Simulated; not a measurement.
## Run report: EuSn$_{2}$Ir, density-of-states calculation (part 1 of 3)

System: EuSn$_{2}$Ir (disordered cell, 16 atoms in the cell).
Method: DFT PBE, scalar-relativistic, plane waves, PAW, spin-polarised.

The structure derives from a Materials Project entry. It belongs to a series of runs on one base structure; here: the glass on a finer mesh. Figures and captions count atoms from 1; the log counts them from 0 in places.

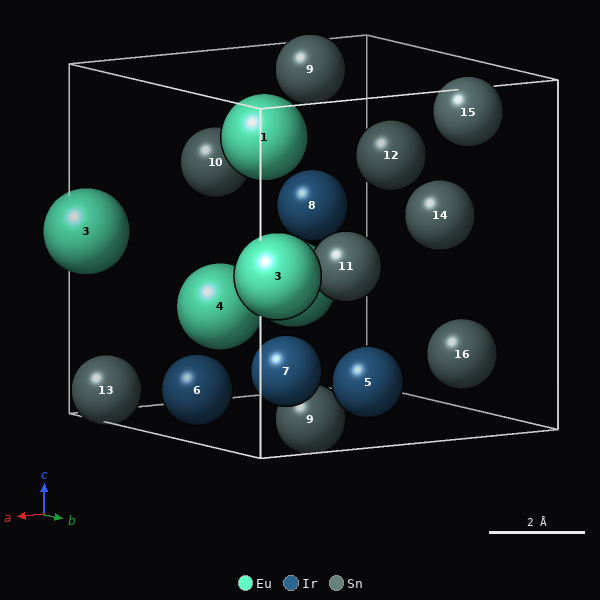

*The input geometry (spheres-only view of the cell of the calculation, seen at an oblique angle; atoms are numbered from 1 in the order of the input). An atom can appear more than once, as a periodic image.*

Input
```yaml
crystal:
  lattice:
    - [7.5099565062, 0.0, 0.0]
    - [0.0, 7.5099565062, 0.0]
    - [0.0, 0.0, 7.5099565062]
  atoms:
    - { symbol: Eu, position: [0.7619139132, 0.650231676, 0.8545240331], spin: 7.39 }
    - { symbol: Eu, position: [0.3522899452, 0.1633515977, 0.3387058334], spin: 7.43 }
    - { symbol: Eu, position: [0.9362896234, 0.9906518844, 0.5147870631], spin: 7.34 }
    - { symbol: Eu, position: [0.7694433592, 0.4299891415, 0.342483093], spin: 7.38 }
    - { symbol: Ir, position: [0.4638209598, 0.7262307312, 0.1395558256] }
    - { symbol: Ir, position: [0.6072164574, 0.0573037812, 0.0430588308] }
    - { symbol: Ir, position: [0.8000638445, 0.8235554664, 0.2114008097] }
    - { symbol: Ir, position: [0.472302679, 0.4500646296, 0.6106279286] }
    - { symbol: Sn, position: [0.4478311113, 0.4017762376, -0.0095866231] }
    - { symbol: Sn, position: [0.5958902883, 0.1361740613, 0.70342888] }
    - { symbol: Sn, position: [0.56756509, 0.775207689, 0.4844762056] }
    - { symbol: Sn, position: [0.1255576171, 0.3223859873, 0.7081045319] }
    - { symbol: Sn, position: [0.9621435889, 0.1352016777, 0.0814236611] }
    - { symbol: Sn, position: [0.1893325245, 0.6768058185, 0.5875294586] }
    - { symbol: Sn, position: [0.2771283213, 0.9608924808, 0.9275476593] }
    - { symbol: Sn, position: [0.1165083581, 0.6785930305, 0.1849346477] }
basis:
  ecutwfc: 420
kpoints:
  mp_grid: { grid: [2, 2, 2] }
hamiltonian:
  xc: pbe
scf:
  occupations: { method: gaussian, width: 0.05 }
  lower_state_search: "off"
  n_extra_bands: 112
output:
  forces: true
  stress: true
  eigenvalues: true
  populations: true
  hubbard: { sites: [{ species: Eu, l: f }] }
  dos: { projected: true, de: 0.05 }
  bader: true
  write_density: true
  write_potential: true
  elf: true
  volumetric_format: npy
magnetization:
  spin_polarized: true
checkpoint:
  read: start.run
  write: ck
  compress: false
  write_wavefunctions: false
  write_every: 100000
```

Hardware: 8 threads of Arm Neoverse V2, 24 GiB of memory available, shared host.

Launch command:
```bash
dft run input.yaml --threads 8 --pin off --max-ram 14336MiB --backend cpu --events-out ev --progress --plain --runs-dir out
```

What the program printed
```
Warning: checkpoint.read: spin seed differs: saved 628654935fd4…, current 48c8d04846ee…; the loaded state replaces the seed-built initial guess (but the starting_ns of a DFT+U solve that opens without the state's occupation matrices), so the run may converge into the producing seed's basin, or, where the symmetry group that follows from this deck's starting moments and starting_ns does not hold the saved magnetisation, lose that magnetisation at its first build. Where atoms have moved since the state was saved, this difference can also decide whether moments are moved with them. A self-consistent run of this deck without the state starts from its starting moments and, under a DFT+U term, its starting_ns
Eu: projections on atomic orbitals take those of the free atom [Kr 4d10] 4f7 5s2 5p6 5d0 6s2, of charge +0.00 (hamiltonian.pseudopotentials.projection_atoms); the dataset's partial waves leave at most 1.0e-3 of an orbital's norm unspanned inside its sphere
scf.n_extra_bands = 112 over 124 filled bands (N_el = 248.0): the run solves 236 bands
Engine: dft, aarch64-unknown-linux-gnu
Pseudopotentials: kind: paw
Pseudopotential: Eu, paw, valence charge 17, recommended cutoff 420 eV (normal), Eu.paw
Pseudopotential: Ir, paw, valence charge 17, recommended cutoff 420 eV (normal), Ir.paw
Pseudopotential: Sn, paw, valence charge 14, recommended cutoff 420 eV (normal), Sn.paw
Functional definition: PBE
  parameter kappa = 0.804
  parameter beta = 0.06672455060314922
  exchange = pbe_x(kappa = kappa, mu = beta*pi^2/3)
  correlation = pbe_c(beta = beta)
Crystal: 16 atoms, lattice volume = 423.557 Å³
Basis set: ecut = 420 eV, 8289 PW (Γ), exchange–correlation on 108×108×108 points (8 copies of the dense FFT grid, shifted against one another)
Bands: 236, of which v1, the nominal top of the filled ones, is band 124 counted from 1 (123 counted from 0)
Symmetry: 1 space group operations
Space group: P1 (ITA 1), of the structure as read, at distance tolerance 7.5e-5 Å
Magnetic group: BNS 1.1 (UNI 1), of the structure as read, at distance tolerance 7.5e-5 Å
k-points: 8
Non-local potential: Eu, projectors of the file, l = 0: 3, l = 1: 2, l = 2: 2, l = 3: 3
Non-local potential: Ir, projectors of the file, l = 0: 3, l = 1: 2, l = 2: 2, l = 3: 1
Non-local potential: Sn, projectors of the file, l = 0: 2, l = 1: 2, l = 2: 2, l = 3: 2
PAW form: soft (Blöchl's): semilocal exchange-correlation on the pseudo side does not see the compensation charge
PAW one-centre angular grid: Eu, 590 points (default); XC on 64 Gauss nodes
PAW one-centre angular grid: Ir, 590 points (default); XC on 64 Gauss nodes
PAW one-centre angular grid: Sn, 590 points (default); XC on 64 Gauss nodes
Initial density: read from a saved state, or passed on in memory by an earlier SCF of this step, an earlier step, the calling program or the single point that the run made first
Stability of the state it starts from, as read at its close in the collinear treatment: not read negative (Ritz values of 1 − χ₀K, real part plus size of imaginary part, from 0.84 to 1.5, by its mixing steps under no symmetry); its run was given moments
Starting moments: Σ|m| = 29.54 μB on 4 of 16 sites; this step starts from the density that it was given
Initial wavefunctions: pseudopotential atomic-orbital guess
Functional: x = pbe(κ = 0.804, μ = 0.2195149727645171), c = pbe(β = 0.06672455060314922)
iter 1 solved again at ethr=3.70e-4 eV; its pass at ethr=3.10e-3 eV (dr2=9.17e-1 eV) is discarded
SCF iter   1: F=—  HF=-131005.197911 eV  |F-HF|=—  |Δ(HF+E_count)|=         —  Δρ=9.75e-3 (↑9.75e-3 ↓5.65e-3)  dr2=9.31e-1  dr2_m=7.45e-2  M=27.788 μB ∫|m|=28.462 μB  β_m=0.30  ethr=3.70e-4  ⟨swp⟩=9.4  Hψ=23297  notcnv=0  defer=1
preconditioner: auto → Kerker (q_TF=auto, 2.495 Å⁻¹)  [metal: Δε(μ)=0.007 eV  Ē_g=19.793 eV  σ=0.050 eV  W_gap=0.08  n_scr=92 (ndim 8)  ℏωp=26.0 eV  f_vac=0.003  D(μ)=16.09/eV (n_scr^D=122)]
spin=Collinear: Kerker preconditioning applied to the charge; magnetization (m = ρ↑ − ρ↓) channel mixes plain (no charge-response kernel on spin).
SCF iter   2: F=—  HF=-131005.181309 eV  |F-HF|=—  |Δ(HF+E_count)|=   1.66e-2  Δρ=1.62e-2 (↑1.62e-2 ↓3.90e-3)  dr2=1.58e0  dr2_m=2.51e-1  M=27.875 μB ∫|m|=28.505 μB  β_m=0.21  ethr=3.70e-4  ⟨swp⟩=2.2  Hψ=5152  notcnv=0  defer=1203
SCF iter   3: F=—  HF=-131005.139979 eV  |F-HF|=—  |Δ(HF+E_count)|=   4.13e-2  Δρ=7.05e-3 (↑7.05e-3 ↓3.71e-3)  dr2=4.53e-1  dr2_m=4.12e-2  M=28.059 μB ∫|m|=28.653 μB  β_m=0.22  ethr=3.70e-4  ⟨swp⟩=2.4  Hψ=5192  notcnv=0  defer=1304
SCF iter   4: F=—  HF=-131005.114887 eV  |F-HF|=—  |Δ(HF+E_count)|=   2.51e-2  Δρ=6.82e-3 (↑6.82e-3 ↓2.88e-3)  dr2=3.79e-1  dr2_m=4.10e-2  M=27.822 μB ∫|m|=28.452 μB  β_m=0.10  ethr=1.82e-4  ⟨swp⟩=3.0  Hψ=5014  notcnv=0  defer=1280
SCF iter   5: F=—  HF=-131005.096858 eV  |F-HF|=—  |Δ(HF+E_count)|=   1.80e-2  Δρ=2.80e-3 (↑2.80e-3 ↓2.13e-3)  dr2=1.40e-1  dr2_m=5.41e-3  M=27.954 μB ∫|m|=28.546 μB  β_m=0.16  ethr=1.53e-4  ⟨swp⟩=3.4  Hψ=3116  notcnv=0  defer=1279
SCF iter   6: F=—  HF=-131005.083691 eV  |F-HF|=—  |Δ(HF+E_count)|=   1.32e-2  Δρ=2.40e-3 (↑2.40e-3 ↓9.89e-4)  dr2=5.94e-2  dr2_m=4.99e-3  M=27.919 μB ∫|m|=28.510 μB  β_m=0.20  ethr=5.65e-5  ⟨swp⟩=2.6  Hψ=3535  notcnv=0  defer=1280
SCF iter   7: F=—  HF=-131005.078961 eV  |F-HF|=—  |Δ(HF+E_count)|=   4.73e-3  Δρ=1.63e-3 (↑1.63e-3 ↓5.91e-4)  dr2=2.13e-2  dr2_m=2.34e-3  M=27.919 μB ∫|m|=28.503 μB  β_m=0.25  ethr=2.39e-5  ⟨swp⟩=2.3  Hψ=3109  notcnv=0  defer=1300
SCF iter   8: F=—  HF=-131005.077748 eV  |F-HF|=—  |Δ(HF+E_count)|=   1.21e-3  Δρ=9.83e-4 (↑9.83e-4 ↓4.84e-4)  dr2=8.25e-3  dr2_m=7.31e-4  M=27.946 μB ∫|m|=28.526 μB  β_m=0.26  ethr=8.59e-6  ⟨swp⟩=3.2  Hψ=2497  notcnv=0  defer=1300
SCF iter   9: F=—  HF=-131005.077511 eV  |F-HF|=—  |Δ(HF+E_count)|=   2.37e-4  Δρ=1.14e-3 (↑1.14e-3 ↓3.32e-4)  dr2=7.85e-3  dr2_m=1.19e-3  M=27.986 μB ∫|m|=28.555 μB  β_m=0.34  ethr=3.33e-6  ⟨swp⟩=2.9  Hψ=2823  notcnv=0  defer=1299
SCF iter  10: F=—  HF=-131005.077205 eV  |F-HF|=—  |Δ(HF+E_count)|=   3.06e-4  Δρ=5.19e-4 (↑5.19e-4 ↓1.56e-4)  dr2=1.73e-3  dr2_m=2.43e-4  M=27.958 μB ∫|m|=28.532 μB  β_m=0.51  ethr=3.17e-6  ⟨swp⟩=1.7  Hψ=3116  notcnv=0  defer=1309
SCF iter  11: F=—  HF=-131005.077202 eV  |F-HF|=—  |Δ(HF+E_count)|=   3.39e-6  Δρ=3.35e-4 (↑3.35e-4 ↓9.52e-5)  dr2=8.22e-4  dr2_m=1.06e-4  M=27.964 μB ∫|m|=28.536 μB  β_m=0.50  ethr=6.99e-7  ⟨swp⟩=2.1  Hψ=2603  notcnv=0  defer=1309
SCF iter  12: F=—  HF=-131005.077207 eV  |F-HF|=—  |Δ(HF+E_count)|=   4.91e-6  Δρ=1.15e-4 (↑1.15e-4 ↓6.30e-5)  dr2=1.84e-4  dr2_m=9.62e-6  M=27.964 μB ∫|m|=28.537 μB  β_m=0.50  ethr=3.31e-7  ⟨swp⟩=1.4  Hψ=2570  notcnv=0  defer=1344
SCF iter  13: F=—  HF=-131005.077225 eV  |F-HF|=—  |Δ(HF+E_count)|=   1.86e-5  Δρ=3.20e-4 (↑3.20e-4 ↓4.25e-5)  dr2=5.61e-4  dr2_m=9.83e-5  M=27.955 μB ∫|m|=28.529 μB  β_m=0.35  ethr=7.44e-8  ⟨swp⟩=2.0  Hψ=3551  notcnv=0  defer=1384  recentre
SCF iter  14: F=—  HF=-131005.077207 eV  |F-HF|=—  |Δ(HF+E_count)|=   1.88e-5  Δρ=7.46e-5 (↑7.46e-5 ↓2.89e-5)  dr2=5.74e-5  dr2_m=4.95e-6  M=27.964 μB ∫|m|=28.536 μB  β_m=0.41  ethr=7.44e-8  ⟨swp⟩=1.6  Hψ=2529  notcnv=0  defer=1384
SCF iter  15: F=—  HF=-131005.077705 eV  |F-HF|=—  |Δ(HF+E_count)|=   4.99e-4  Δρ=5.28e-5 (↑5.28e-5 ↓1.52e-5)  dr2=2.38e-5  dr2_m=2.42e-6  M=27.963 μB ∫|m|=28.536 μB  β_m=0.43  ethr=2.31e-8  ⟨swp⟩=1.5  Hψ=3189  notcnv=0  defer=1420
SCF iter  16: F=—  HF=-131005.077705 eV  |F-HF|=—  |Δ(HF+E_count)|=   7.10e-8  Δρ=3.36e-5 (↑3.36e-5 ↓7.84e-6)  dr2=6.47e-6  dr2_m=1.06e-6  M=27.964 μB ∫|m|=28.537 μB  β_m=0.42  ethr=9.61e-9  ⟨swp⟩=1.7  Hψ=2448  notcnv=0  defer=1420
SCF iter  17: F=—  HF=-131005.077706 eV  |F-HF|=—  |Δ(HF+E_count)|=   4.07e-7  Δρ=4.42e-5 (↑4.42e-5 ↓5.10e-6)  dr2=1.00e-5  dr2_m=1.93e-6  M=27.965 μB ∫|m|=28.537 μB  β_m=0.42  ethr=2.61e-9  ⟨swp⟩=1.7  Hψ=2559  notcnv=0  defer=1420
SCF iter  18: F=—  HF=-131005.077705 eV  |F-HF|=—  |Δ(HF+E_count)|=   1.52e-7  Δρ=3.62e-5 (↑3.62e-5 ↓4.66e-6)  dr2=6.64e-6  dr2_m=1.28e-6  M=27.963 μB ∫|m|=28.536 μB  β_m=0.29  ethr=2.61e-9  ⟨swp⟩=1.5  Hψ=2522  notcnv=0  defer=1420
SCF iter  19: F=—  HF=-131005.077705 eV  |F-HF|=—  |Δ(HF+E_count)|=   2.79e-7  Δρ=9.92e-6 (↑9.92e-6 ↓3.52e-6)  dr2=7.42e-7  dr2_m=8.15e-8  M=27.964 μB ∫|m|=28.537 μB  β_m=0.35  ethr=2.61e-9  ⟨swp⟩=1.5  Hψ=2459  notcnv=0  defer=1420
SCF iter  20: F=—  HF=-131005.077705 eV  |F-HF|=—  |Δ(HF+E_count)|=   2.63e-8  Δρ=1.02e-5 (↑1.02e-5 ↓2.05e-6)  dr2=5.90e-7  dr2_m=9.35e-8  M=27.964 μB ∫|m|=28.537 μB  β_m=0.36  ethr=2.99e-10  ⟨swp⟩=1.6  Hψ=2395  notcnv=0  defer=1420
SCF iter  21: F=—  HF=-131005.077705 eV  |F-HF|=—  |Δ(HF+E_count)|=  4.66e-10  Δρ=6.86e-6 (↑6.86e-6 ↓1.27e-6)  dr2=3.11e-7  dr2_m=4.57e-8  M=27.964 μB ∫|m|=28.537 μB  β_m=0.28  ethr=2.38e-10  ⟨swp⟩=1.5  Hψ=2457  notcnv=0  defer=1420
SCF iter  22: F=-131005.077705 eV  HF=-131005.077705 eV  |F-HF|=3.12e-8  |Δ(HF+E_count)|=   1.24e-8  Δρ=3.12e-6 (↑3.12e-6 ↓9.12e-7)  dr2=5.66e-8  dr2_m=1.00e-8  M=27.964 μB ∫|m|=28.537 μB  ethr=4.03e-11  ⟨swp⟩=16.6  Hψ=31668  notcnv=0
SCF 1 converged in 22 iterations: F = -131005.077705 eV  dr2 = 5.66e-8
  greatest PAW one-centre occupation: 1.000 electrons in one spin orbital (limit 2), on the Eu atom at site 2 (counted from 0), in its partial waves of l = 0
```

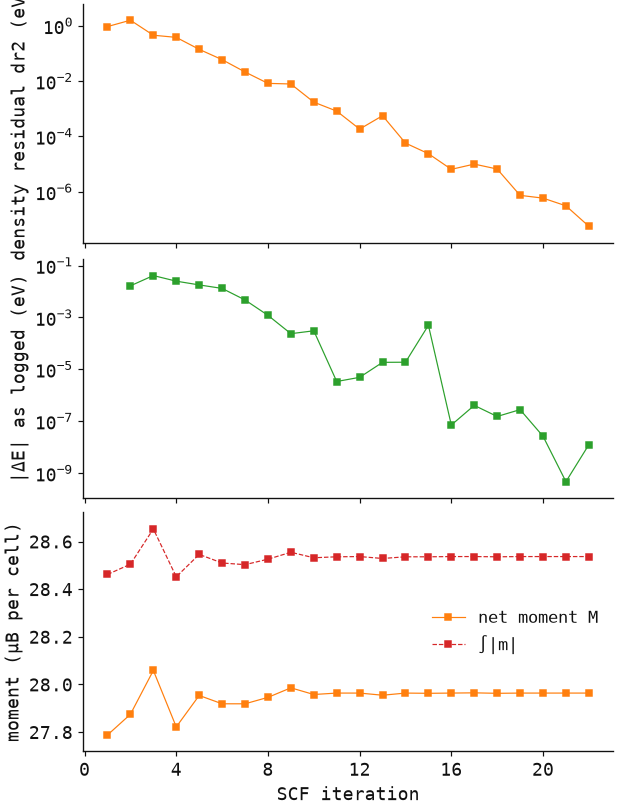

*Convergence of the self-consistent field: density residual dr2, size of the energy change and magnetic moment against the SCF iteration.*

The residual comes down, with one marked jump up, by a factor of about 3, at step 13. The net moment goes from 27.8 to 28.0 μB per cell.

```
SCF converged after 22 iterations
Magnetization: 27.9641 μB (137.9821 up, 110.0179 down)
Absolute magnetization: 28.5394 μB (∫|ρ↑−ρ↓|, with the PAW one-centre terms)
Spin contamination: 0.2566 ħ² per cell (⟨S²⟩ above its minimum at these occupations)
Per-site moments (μB) at R_I (Å): [(6.732524173146865, 1.2347111094140697), (6.734080137454959, 1.253161930597992), (6.661216260086411, 1.152976846143361), (6.713492720217244, 1.241453459230287), (-0.0067258990468687385, 1.095059087073852), (-0.03261695109135859, 1.0738774610570134), (-0.06537438269198652, 1.0738774610570134), (-0.06213875478805395, 1.083865779839642), (0.01323942654371734, 1.107326237470562), (0.002102396140505646, 1.08069180476813), (-1.911014131479024e-5, 1.1199821966200796), (0.005532961924599921, 1.1764476876479077), (-0.006189615985316306, 1.1319402300451673), (-0.007066011499523627, 1.1255807500247128), (0.004535571320946586, 1.123784303737961), (0.004536103240871096, 1.0813770874776127)]
Free energy (F): -131005.077705 eV
Harris-Foulkes:  -131005.077705 eV  (|F-HF|=3.12e-8)
Internal energy: -131005.057209 eV  (E = F + TS)
E sigma→0 (E₀):  -131005.067457 eV
Entropy (-TS):   -0.020496 eV (-1.281 meV/atom)
Fermi energy:    12.370638 eV
--- Per-component energies (eV) ---
  E_band       = -1589.066025
  E_kinetic    = 5413.368796
  E_local      = -23971.447568  (includes V_loc(G=0)·N_el)
  E_nonlocal   = 1909.944702
  E_hartree    = 11252.850908
  E_xc         = -4845.943614
  E_vxc        = -2787.028473  (∫ρ·V_xc dr)
  E_paw        = -95535.495542  (= ΣΔE_a)
  E_vpaw       = -4659.617379  (= ΣTr[D̂ρ^β])
  E_aug_tail   = 0.000255  (compensation charges beyond the density's cutoff)
  E_ewald      = -25228.335145
  E_smearing   = -0.020496  (= −TS)
  E_closure    = -0.000000  (closes the sum)
  Σ components = -131005.077705   (vs F -131005.077705, Δ=0.00e0)
```

Cost: the PBE single point behind this (16 atoms in its input) took 52 s (wall time) on 8 threads of Arm Neoverse V2. The machine was shared, so the time is rough. The program was a development build.
